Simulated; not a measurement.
# BP (F-43m): La_B, q = −1

One charge state (−1) of a substitutional impurity in BP (F-43m), run in a cell of 54 host atoms with 1 B taken out and 1 La put in.

Program: an electronic-structure code. Level of theory: plane-wave PAW DFT, r2SCAN; relaxation and single points of a defect supercell at fixed charge in a uniform background. Results are calculated unless marked as measured.

### Step 1. Set-up

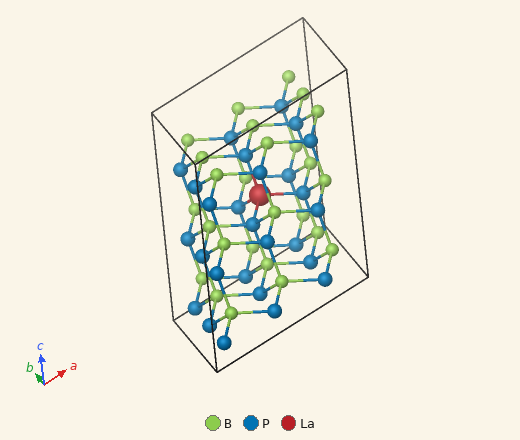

The cell as given, slightly off an axis (boron green, phosphorus blue, lanthanum red).

The cell holds 54 atoms: 26 B, 27 P and 1 La. Its edges and angles: a = 9.623 Å, b = 9.623 Å, c = 9.623 Å, α = 60.0°, β = 60.0°, γ = 60.0°. It derives from BP (space group F-43m). Nearest the centre at fractional (0.667, 0.333, 0.667): La47 at 0.00 Å, P22 at 1.96 Å, P40 at 1.96 Å, P24 at 1.96 Å, P28 at 1.96 Å, B41 at 3.21 Å, B35 at 3.21 Å, B29 at 3.21 Å. The cell carries charge −1.

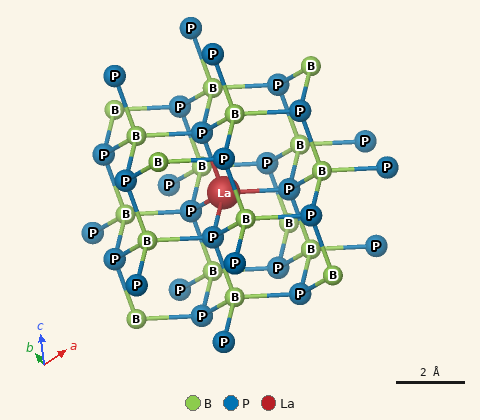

The atoms within 5 Å of the centre.

As a file:

```xyz
54
Lattice="0.0000 6.8046 6.8046 6.8046 0.0000 6.8046 6.8046 6.8046 0.0000" Properties=species:S:1:pos:R:3 pbc="T T T"
B     0.0000    0.0000    0.0000
P     3.4023    3.4023    3.4023
B     2.2682    2.2682    0.0000
P     5.6705    5.6705    3.4023
B     4.5364    4.5364    0.0000
P     7.9386    7.9386    3.4023
B     2.2682    0.0000    2.2682
P     5.6705    3.4023    5.6705
B     4.5364    2.2682    2.2682
P     7.9386    5.6705    5.6705
B     6.8046    4.5364    2.2682
P    10.2068    7.9386    5.6705
B     4.5364    0.0000    4.5364
P     7.9386    3.4023    7.9386
B     6.8046    2.2682    4.5364
P    10.2068    5.6705    7.9386
B     9.0727    4.5364    4.5364
P    12.4750    7.9386    7.9386
B     0.0000    2.2682    2.2682
P     3.4023    5.6705    5.6705
B     2.2682    4.5364    2.2682
P     5.6705    7.9386    5.6705
B     4.5364    6.8046    2.2682
P     7.9386   10.2068    5.6705
B     2.2682    2.2682    4.5364
P     5.6705    5.6705    7.9386
B     4.5364    4.5364    4.5364
P     7.9386    7.9386    7.9386
B     6.8046    6.8046    4.5364
P    10.2068   10.2068    7.9386
B     4.5364    2.2682    6.8046
P     7.9386    5.6705   10.2068
B     6.8046    4.5364    6.8046
P    10.2068    7.9386   10.2068
B     9.0727    6.8046    6.8046
P    12.4750   10.2068   10.2068
B     0.0000    4.5364    4.5364
P     3.4023    7.9386    7.9386
B     2.2682    6.8046    4.5364
P     5.6705   10.2068    7.9386
B     4.5364    9.0727    4.5364
P     7.9386   12.4750    7.9386
B     2.2682    4.5364    6.8046
P     5.6705    7.9386   10.2068
B     4.5364    6.8046    6.8046
P     7.9386   10.2068   10.2068
La    6.8046    9.0727    6.8046
P    10.2068   12.4750   10.2068
B     4.5364    4.5364    9.0727
P     7.9386    7.9386   12.4750
B     6.8046    6.8046    9.0727
P    10.2068   10.2068   12.4750
B     9.0727    9.0727    9.0727
P    12.4750   12.4750   12.4750
```

Screening for the image-charge correction: ε∞ = 9.31, ε0 = 9.42, computed on the host (DFPT, PBEsol, on the r2SCAN cell), and a cell off the functional's own equilibrium shifts the ionic part.

The cell's shortest repeat is 9.6 Å.

The total moment is held at 1 μB.

### Step 2. Relaxing the atoms, r2SCAN

Each atom starts 0.05 Å or so off its site in a random direction: a symmetric start keeps its symmetry, and would miss off-centre moves and Jahn–Teller distortions. Forces are taken on a 2×2×2 shifted mesh. The cell holds 1 electron more than the neutral one, with a uniform background that keeps it neutral on the whole. The electron count is odd, so at least one spin is unpaired; this run locks the moment at 1 μB.

File qm1_M1.relax/input.yaml:

```yaml
crystal:
  lattice:
    - [0.0, 2.26818541, 2.26818541]
    - [2.26818541, 0.0, 2.26818541]
    - [2.26818541, 2.26818541, 0.0]
  atoms:
    - { symbol: B, position: [0.0, 0.0, 0.0] }
    - { symbol: P, position: [0.75, 0.75, 0.75] }
  supercell: [3, 3, 3]
  defects: [{ substitution: { at: 46, symbol: La } }]
total_charge: -1
basis:
  ecutwfc: 500
  xc_grid: 2
hamiltonian:
  xc: r2scan
  pseudopotentials: { kind: paw, paw: { folder: soft_1 } }
kpoints:
  mp_grid: { grid: [2, 2, 2], shift: [0.5, 0.5, 0.5] }
magnetization:
  spin_polarized: true
  initial_magnetization: 1
  spin_locking: { lock_magnetization: hard }
scf:
  occupations: { method: fixed }
  max_iter: 60
output:
  forces: true
  charged_corrections: { epsilon: 9.31, static_epsilon: 9.42 }
relax:
  f_tol: 0.02
  max_steps: 80
  random_displacement: { amplitude: 0.05, seed: 5019 }
checkpoint:
  write: "../qm1_M1.relax.run"
  compress: false
  write_wavefunctions: true
  write_every: 100000
```

Launch:

```bash
> dft run input.yaml --threads 4 --pin off --max-ram 7536MiB --backend cpu --events-out ev --progress --plain --runs-dir out
```

Numbers of over 12 decimals in the logs are rounded to 6 here.

The log of the run:

```text
[... repeated set-up lines and file paths are left out, and long positions are rounded to six places ...]
Warning: This run holds its total moment fixed (magnetization.spin_locking.lock_magnetization: hard) and mixes its density by anderson or broyden (scf.mixing.algorithm, typed or taken by auto). [...]
Engine: dft, aarch64-unknown-linux-gnu
Pseudopotentials: kind: paw
Pseudopotential: B, paw, valence charge 3, recommended cutoff 500 eV (meta_gga), soft_1/B.paw
Pseudopotential: P, paw, valence charge 5, recommended cutoff 500 eV (meta_gga), soft_1/P.paw
Pseudopotential: La, paw, valence charge 11, recommended cutoff 500 eV (meta_gga), soft_1/La.paw
Functional definition: r2SCAN
  parameter k0 = 0.174
  parameter k1 = 0.065
  parameter a1 = 4.9479
  exchange = r2scan_x(k0 = k0, k1 = k1, a1 = a1)
  correlation = r2scan_c
Crystal: 54 atoms, lattice volume = 630.129 Å³
Basis set: ecut = 500 eV, 16049 PW (Γ), exchange–correlation on 144×144×144 points (8 copies of the dense FFT grid, shifted against one another)
Bands: 167, of which v1, the nominal top of the filled ones, is band 113 counted from 1 (112 counted from 0)
Symmetry: 1 space group operations
k-points: 4 of 8 (time reversal used)
Non-local potential: B, projectors of the file, l = 0: 2, l = 1: 2, l = 2: 1
Non-local potential: P, projectors of the file, l = 0: 2, l = 1: 2, l = 2: 1
Non-local potential: La, projectors of the file, l = 0: 3, l = 1: 2, l = 2: 2, l = 3: 3
PAW form: soft (Blöchl's): semilocal exchange-correlation on the pseudo side does not see the compensation charge
PAW frozen core: B, regenerated for the run's functional (the file was generated under x = pbe(κ = 0.804, μ = 0.219515), c = pbe(β = 0.066725))
PAW frozen core: P, regenerated for the run's functional (the file was generated under x = pbe(κ = 0.804, μ = 0.219515), c = pbe(β = 0.066725))
PAW frozen core: La, regenerated for the run's functional (the file was generated under x = pbe(κ = 0.804, μ = 0.219515), c = pbe(β = 0.066725))
PAW one-centre angular grid: B, 302 points (default); XC on 223 of its mesh's 2233 points in the sphere
PAW one-centre angular grid: P, 302 points (default); XC on 160 Gauss nodes
PAW one-centre angular grid: La, 974 points (default); XC on 160 Gauss nodes
Initial density: superposition of atomic densities (chi_scale 0.1, normalization cell, long waves kept (reshape's long-wave potential 0.09 eV rms))
Starting moments: Σ|m| = 1 μB on 54 of 54 sites
Initial wavefunctions: pseudopotential atomic-orbital guess
Functional: x = r2scan, c = r2scan; τ floored in thin density (d = 2e-4 eV/Å³)
SCF iter   1: F=—  HF=-30857.827146 eV  |F-HF|=—  |Δ(HF+E_count)|=         —  Δρ=1.29e-1 (↑1.29e-1 ↓1.24e-1)  dr2=1.10e3  dr2_τ=3.60e0  dr2_m=4.05e-2  M=1.000 μB ∫|m|=1.000 μB  β_m=1.20  ethr=3.10e-3  ⟨swp⟩=5.0  Hψ=5549  notcnv=0  defer=392
preconditioner: auto → Resta (q_TF=auto, 2.298 Å⁻¹)  ε∞=5.1  [insulator: Δε(μ)=0.003 eV  Ē_g=10.706 eV  n_scr=136 (ndim 8)  ℏωp=21.8 eV  f_vac=0.000  ε∞_Penn≈5.1]
spin=Collinear: Resta preconditioning applied to the charge; magnetization (m = ρ↑ − ρ↓) channel mixes plain (no charge-response kernel on spin).
SCF iter   2: F=—  HF=-30851.175844 eV  |F-HF|=—  |Δ(HF+E_count)|=    6.65e0  Δρ=5.63e-2 (↑5.63e-2 ↓5.22e-2)  dr2=1.53e2  dr2_τ=4.24e0  dr2_m=5.40e-2  M=1.000 μB ∫|m|=1.005 μB  β_m=1.20  ethr=3.10e-3  ⟨swp⟩=7.0  Hψ=3999  notcnv=0  defer=405  κ⁻¹=1.0e0(r=1)
SCF iter   3: F=—  HF=-30834.623097 eV  |F-HF|=—  |Δ(HF+E_count)|=    1.66e1  Δρ=4.04e-2 (↑4.04e-2 ↓4.00e-2)  dr2=4.99e1  dr2_τ=1.03e-1  dr2_m=1.28e-2  M=1.000 μB ∫|m|=1.016 μB  β_m=1.20  ethr=3.10e-3  ⟨swp⟩=5.1  Hψ=2545  notcnv=0  defer=397  κ⁻¹=3.4e-3(r=2)
SCF iter   4: F=—  HF=-30827.349183 eV  |F-HF|=—  |Δ(HF+E_count)|=    7.27e0  Δρ=3.08e-2 (↑3.08e-2 ↓3.03e-2)  dr2=2.47e1  dr2_τ=5.00e-2  dr2_m=2.66e-3  M=1.000 μB ∫|m|=1.054 μB  β_m=1.20  ethr=3.10e-3  ⟨swp⟩=2.6  Hψ=2340  notcnv=0  defer=413  κ⁻¹=5.4e-4(r=3)
SCF iter   5: F=—  HF=-30820.580642 eV  |F-HF|=—  |Δ(HF+E_count)|=    6.77e0  Δρ=8.39e-3 (↑8.39e-3 ↓7.59e-3)  dr2=3.90e0  dr2_τ=2.73e-2  dr2_m=1.04e-2  M=1.000 μB ∫|m|=1.186 μB  β_m=1.20  ethr=3.10e-3  ⟨swp⟩=6.6  Hψ=4133  notcnv=0  defer=417  κ⁻¹=4.0e-5(r=4)
SCF iter   6: F=—  HF=-30820.075210 eV  |F-HF|=—  |Δ(HF+E_count)|=   5.05e-1  Δρ=3.86e-3 (↑3.66e-3 ↓3.86e-3)  dr2=6.25e-1  dr2_τ=3.30e-3  dr2_m=1.22e-3  M=1.000 μB ∫|m|=1.103 μB  β_m=1.20  ethr=1.73e-3  ⟨swp⟩=3.1  Hψ=1538  notcnv=0  defer=412  κ⁻¹=3.6e-5(r=5)
SCF iter   7: F=—  HF=-30820.026284 eV  |F-HF|=—  |Δ(HF+E_count)|=   4.89e-2  Δρ=1.45e-3 (↑1.45e-3 ↓1.45e-3)  dr2=7.35e-2  dr2_τ=2.64e-4  dr2_m=1.64e-4  M=1.000 μB ∫|m|=1.083 μB  β_m=1.20  ethr=2.78e-4  ⟨swp⟩=4.2  Hψ=2060  notcnv=0  defer=417  κ⁻¹=9.0e-6(r=6)
SCF iter   8: F=—  HF=-30820.031085 eV  |F-HF|=—  |Δ(HF+E_count)|=   4.80e-3  Δρ=7.77e-4 (↑7.77e-4 ↓7.77e-4)  dr2=1.52e-2  dr2_τ=1.46e-4  dr2_m=1.03e-4  M=1.000 μB ∫|m|=1.087 μB  β_m=1.20  ethr=3.27e-5  ⟨swp⟩=3.4  Hψ=2165  notcnv=0  defer=420  κ⁻¹=3.6e-6(r=7)
SCF iter   9: F=—  HF=-30820.034593 eV  |F-HF|=—  |Δ(HF+E_count)|=   3.51e-3  Δρ=4.55e-4 (↑4.55e-4 ↓4.27e-4)  dr2=5.71e-3  dr2_τ=3.28e-5  dr2_m=2.62e-5  M=1.000 μB ∫|m|=1.085 μB  β_m=1.20  ethr=6.77e-6  ⟨swp⟩=2.6  Hψ=1882  notcnv=0  defer=420  κ⁻¹=3.7e-7(r=8)
SCF iter  10: F=—  HF=-30820.033944 eV  |F-HF|=—  |Δ(HF+E_count)|=   6.49e-4  Δρ=1.97e-4 (↑1.69e-4 ↓1.97e-4)  dr2=8.02e-4  dr2_τ=7.11e-6  dr2_m=7.37e-6  M=1.000 μB ∫|m|=1.084 μB  β_m=1.20  ethr=2.54e-6  ⟨swp⟩=2.2  Hψ=2211  notcnv=0  defer=420  κ⁻¹=3.4e-6(r=8)
SCF iter  11: F=—  HF=-30820.033973 eV  |F-HF|=—  |Δ(HF+E_count)|=   2.88e-5  Δρ=7.27e-5 (↑6.98e-5 ↓7.27e-5)  dr2=7.83e-5  dr2_τ=1.13e-6  dr2_m=3.47e-6  M=1.000 μB ∫|m|=1.084 μB  β_m=1.20  ethr=3.57e-7  ⟨swp⟩=2.9  Hψ=1957  notcnv=0  defer=420  κ⁻¹=8.8e-7(r=8)
SCF iter  12: F=—  HF=-30820.034022 eV  |F-HF|=—  |Δ(HF+E_count)|=   4.93e-5  Δρ=4.37e-5 (↑4.37e-5 ↓3.96e-5)  dr2=3.14e-5  dr2_τ=3.31e-7  dr2_m=6.67e-7  M=1.000 μB ∫|m|=1.084 μB  β_m=1.20  ethr=3.48e-8  ⟨swp⟩=3.0  Hψ=1992  notcnv=0  defer=420  κ⁻¹=1.7e-7(r=8)
SCF iter  13: F=—  HF=-30820.034035 eV  |F-HF|=—  |Δ(HF+E_count)|=   1.24e-5  Δρ=2.10e-5 (↑2.09e-5 ↓2.10e-5)  dr2=8.02e-6  dr2_τ=6.38e-8  dr2_m=4.49e-8  M=1.000 μB ∫|m|=1.084 μB  β_m=1.20  ethr=4.44e-9  ⟨swp⟩=3.1  Hψ=5054  notcnv=0  κ⁻¹=1.1e-6(r=8)
SCF iter  14: F=—  HF=-30820.034037 eV  |F-HF|=—  |Δ(HF+E_count)|=   2.13e-6  Δρ=8.06e-6 (↑7.34e-6 ↓8.06e-6)  dr2=9.32e-7  dr2_τ=1.22e-8  dr2_m=1.28e-7  M=1.000 μB ∫|m|=1.084 μB  β_m=1.20  ethr=3.56e-9  ⟨swp⟩=5.0  Hψ=4105  notcnv=0  κ⁻¹=8.8e-7(r=8)
[...]
SCF iter   3: F=—  HF=-30840.444240 eV  |F-HF|=—  |Δ(HF+E_count)|=   8.81e-5  Δρ=8.93e-5 (↑8.93e-5 ↓8.86e-5)  dr2=1.53e-4  dr2_τ=4.20e-7  dr2_m=4.40e-8  M=1.000 μB ∫|m|=1.032 μB  β_m=1.20  ethr=3.73e-7  ⟨swp⟩=2.0  Hψ=1848  notcnv=0  defer=419  κ⁻¹=1.5e-1(r=2)
SCF iter   4: F=—  HF=-30840.444232 eV  |F-HF|=—  |Δ(HF+E_count)|=   8.01e-6  Δρ=3.55e-5 (↑3.55e-5 ↓3.44e-5)  dr2=2.33e-5  dr2_τ=7.83e-8  dr2_m=1.27e-8  M=1.000 μB ∫|m|=1.032 μB  β_m=1.20  ethr=6.80e-8  ⟨swp⟩=2.0  Hψ=1858  notcnv=0  defer=415  κ⁻¹=5.3e-3(r=3)
SCF iter   5: F=—  HF=-30840.444011 eV  |F-HF|=—  |Δ(HF+E_count)|=   2.21e-4  Δρ=7.72e-6 (↑7.53e-6 ↓7.72e-6)  dr2=1.22e-6  dr2_τ=9.32e-9  dr2_m=1.82e-8  M=1.000 μB ∫|m|=1.032 μB  β_m=1.20  ethr=1.04e-8  ⟨swp⟩=2.0  Hψ=1866  notcnv=0  defer=411  κ⁻¹=4.4e-4(r=4)
SCF iter   6: F=—  HF=-30840.444011 eV  |F-HF|=—  |Δ(HF+E_count)|=   2.71e-7  Δρ=4.73e-6 (↑4.54e-6 ↓4.73e-6)  dr2=4.48e-7  dr2_τ=2.89e-9  dr2_m=1.93e-9  M=1.000 μB ∫|m|=1.032 μB  β_m=1.20  ethr=5.42e-10  ⟨swp⟩=2.1  Hψ=1867  notcnv=0  defer=411  κ⁻¹=1.8e-4(r=5)
SCF iter   7: F=—  HF=-30840.444011 eV  |F-HF|=—  |Δ(HF+E_count)|=   1.19e-7  Δρ=1.78e-6 (↑1.78e-6 ↓1.64e-6)  dr2=4.18e-8  dr2_τ=6.02e-10  dr2_m=1.75e-9  M=1.000 μB ∫|m|=1.032 μB  β_m=1.20  ethr=4.44e-11  ⟨swp⟩=3.0  Hψ=4263  notcnv=0  κ⁻¹=3.6e-5(r=6)
SCF iter   8: F=-30840.444011 eV  HF=-30840.444011 eV  |F-HF|=4.95e-9  |Δ(HF+E_count)|=   2.99e-8  Δρ=9.12e-7 (↑8.93e-7 ↓9.12e-7)  dr2=1.21e-8  dr2_τ=1.31e-10  dr2_m=1.28e-10  M=1.000 μB ∫|m|=1.032 μB  ethr=1.86e-11  ⟨swp⟩=4.0  Hψ=3217  notcnv=0
SCF 14 converged in 8 iterations: F = -30840.444011 eV  dr2 = 1.21e-8
relax step  14: F+E_penalty+E_count = -30840.44401104 eV  Δ(F+E_penalty+E_count) = -4.726e-5 eV  max|allowed force component| = 1.755e-2 eV/Å  Δτ_max = 0.0153 Å  (8 SCF iters, accepted)
NSCF: frozen V_eff on 4 k-points
the band table was solved once a step of the walk had ended and its energy, with any forces and stress, was formed, with the checks that follow a solve (8034 applications of the Hamiltonian). They found nothing against the state; [...]
iter 1 solved again at ethr=5.41e-12 eV; its pass at ethr=3.10e-3 eV (dr2=1.22e-8 eV) is discarded
SCF iter   1: F=—  HF=-30840.444011 eV  |F-HF|=—  |Δ(HF+E_count)|=         —  Δρ=9.12e-7 (↑8.93e-7 ↓9.12e-7)  dr2=1.22e-8  dr2_τ=1.31e-10  dr2_m=1.29e-10  M=1.000 μB ∫|m|=1.032 μB  β_m=1.20  ethr=5.41e-12  ⟨swp⟩=1.0  Hψ=3736  notcnv=0
SCF iter   2: F=-30840.444011 eV  HF=-30840.444011 eV  |F-HF|=3.54e-9  |Δ(HF+E_count)|=   3.18e-9  Δρ=6.73e-7 (↑6.73e-7 ↓6.63e-7)  dr2=6.50e-9  dr2_τ=7.25e-11  dr2_m=9.12e-12  M=1.000 μB ∫|m|=1.032 μB  ethr=5.41e-12  ⟨swp⟩=3.0  Hψ=2320  notcnv=0
SCF 15 converged in 2 iterations: F = -30840.444011 eV  dr2 = 6.50e-9
NSCF: frozen V_eff on 4 k-points
the band table was solved once a step of the walk had ended and its energy, with any forces and stress, was formed, with the checks that follow a solve (4977 applications of the Hamiltonian). They found nothing against the state; [...]
SCF converged after 2 iterations
Stability not checked: this state was not tested for a lower state beside it, because the mixer in use, unlike msr1, does not test its closes by its own steps (another_mixer; see scf.mixing.algorithm and scf.lower_state_search)
Magnetization: 1.0000 μB (113.0000 up, 112.0000 down)
Absolute magnetization: 1.0348 μB (∫|ρ↑−ρ↓|, with the PAW one-centre terms)
Spin contamination: 0.0011 ħ² per cell (⟨S²⟩ above its minimum at these occupations)
Per-site moments (μB) at R_I (Å): [(0.00334206, 0.809123), (0.00310244, 0.790368), (0.00373787, 0.809035), [... 51 left out ...]
Free energy (F): -30840.444011 eV
Harris-Foulkes:  -30840.444011 eV  (|F-HF|=3.54e-9)
Internal energy: -30840.444011 eV  (E = F + TS)
E sigma→0 (E₀):  -30840.444011 eV
Fermi energy:    11.436651 (↑ 11.597836, ↓ 10.531756) eV
--- Per-component energies (eV) ---
  E_band       = 582.434012
  E_kinetic    = 3459.579969
  E_local      = -1860.005779  (includes V_loc(G=0)·N_el)
  E_nonlocal   = 1134.734374
  E_hartree    = 575.998200
  E_xc         = -2870.136923
  E_vxc        = -3097.461588  (∫ρ·V_xc dr)
  E_paw        = -22793.601561  (= ΣΔE_a)
  E_vpaw       = -348.229180  (= ΣTr[D̂ρ^β])
  E_aug_tail   = 0.000007  (compensation charges beyond the density's cutoff)
  E_vtau       = 141.819824  (kinetic-family band-sum trace: ∫τ·v_τ [+ j·A + Jᵃ·Aᵃ] dr)
  E_ewald      = -8484.148282
  E_core_change = -2.864015  (= ΣΔE_core)
  E_smearing   = -0.000000  (= −TS)
  E_closure    = -0.000000  (closes the sum)
  E_deformation_potential = -17.128452  (in the stress; not in F)
  Σ components = -30840.444011   (vs F -30840.444011, Δ=0.00e0)
--- Forces (eV/Å), atoms counted from 1 ---
  atom   1  B      0.00369982     0.00587542     0.00537294
  atom   2  P     -0.00811234    -0.00397908     0.00018570
  [... 19 atoms left out ...]
  atom  22  P      0.00403659     0.00632733     0.00418944
  [... 1 atom left out ...]
  atom  24  P      0.00125991     0.00181666     0.00264349
  atom  25  B      0.00438167    -0.00151784    -0.00374525
  [... 2 atoms left out ...]
  atom  28  P      0.00020122    -0.00123014     0.00138962
  atom  29  B      0.00042137     0.00009982    -0.00343408
  [... 5 atoms left out ...]
  atom  35  B     -0.00210738     0.00823201    -0.00378595
  [... 4 atoms left out ...]
  atom  40  P     -0.00460839     0.00649160    -0.00040508
  atom  41  B      0.00108709    -0.00264020    -0.00803309
  [... 3 atoms left out ...]
  atom  45  B     -0.00733373     0.01164000    -0.00262964
  [... 1 atom left out ...]
  atom  47  La     0.00102506    -0.01745207    -0.00374969
  [... 7 atoms left out ...]
  max |Σ_I F_I| component: 5.79e-3 eV/Å
--- Charged-cell corrections in eV (Makov–Payne, q = -1.000 e, ε = 9.420) ---
  F (periodic)     = -30840.444011  (uncorrected; the corrections below are reported, never added to it)
  E_corr1          = +0.257494  (monopole, q²α_M/2εL)
  F Makov-Payne    = -30840.186517  (F + E_corr1; no measured alignment; for a localised charge, not one spread in a band: unchecked)
  no potential alignment in this run, which stands beside a crystal: run the host's input off dft write-host-input, and read the two finished runs by dft place-levels (neither reads a slab, a wire or a sheet, whose cell leaves a vacuum)
--- Band table (eV; the first three rows and the last of 8) ---
  k-point 0 ↑: bands = ["-22.3934", "-7.3214", "-6.8468", "-6.5590", [... 159 left out ...] "15.5041", "15.5375", "15.6075", "15.7134"]
  k-point 1 ↑: bands = ["-22.3934", "-7.3149", "-6.8431", "-6.6271", [... 159 left out ...] "15.6896", "15.7252", "15.8455", "15.9431"]
  [... further k-points left out ...]
--- Relaxed structure (14 steps of the walk, 13 accepted, 0 SCFs on fresh bases) ---
  F+E_penalty+E_count = -30840.44401104 eV   max|allowed force component| = 1.755e-2 eV/Å
  atoms:
    - { symbol: B, position: [-0.002639, 0.002411, 0.002162] }
    - { symbol: P, position: [0.250627, 0.252845, 0.247185] }
    [... 19 atoms left out ...]
    - { symbol: P, position: [0.534340, 0.213538, 0.547645] }
    [... 1 atom left out ...]
    - { symbol: P, position: [0.572368, 0.250900, 0.938347] }
    - { symbol: B, position: [0.329249, 0.336503, 0.003347] }
    [... 2 atoms left out ...]
    - { symbol: P, position: [0.572543, 0.603967, 0.584984] }
    - { symbol: B, position: [0.323655, 0.339865, 0.673993] }
    [... 5 atoms left out ...]
    - { symbol: B, position: [0.329301, 0.669195, 0.670587] }
    [... 4 atoms left out ...]
    - { symbol: P, position: [1.031718, 0.215818, 0.549889] }
    - { symbol: B, position: [0.665321, -0.009424, 0.669938] }
    [... 3 atoms left out ...]
    - { symbol: B, position: [0.665233, 0.335926, 0.324733] }
    [... 1 atom left out ...]
    - { symbol: La, position: [0.718546, 0.276884, 0.611727] }
    [... 7 atoms left out ...]
```

Wall time 26 min (4 threads of Arm Neoverse N1, shared host); peak memory 3.7 GiB.

[end of part 1 of 2]

[Logs are printed without paths, hosts, clocks, repeated set-up lines and the standing remarks that a program may print on its own settings, such as how far it seeks lower states.]

[Hosts, paths, dates, database ids (printed as entryN), source tags and the programs' standing remarks are cut or masked in the printed files.]

[A defect's name tells the site on which it was built; relaxed atoms can leave that site.]

[For some hosts the program warned that the k-mesh of the response run may be too coarse for force constants and the static dielectric constant; such warnings are not shown here.]
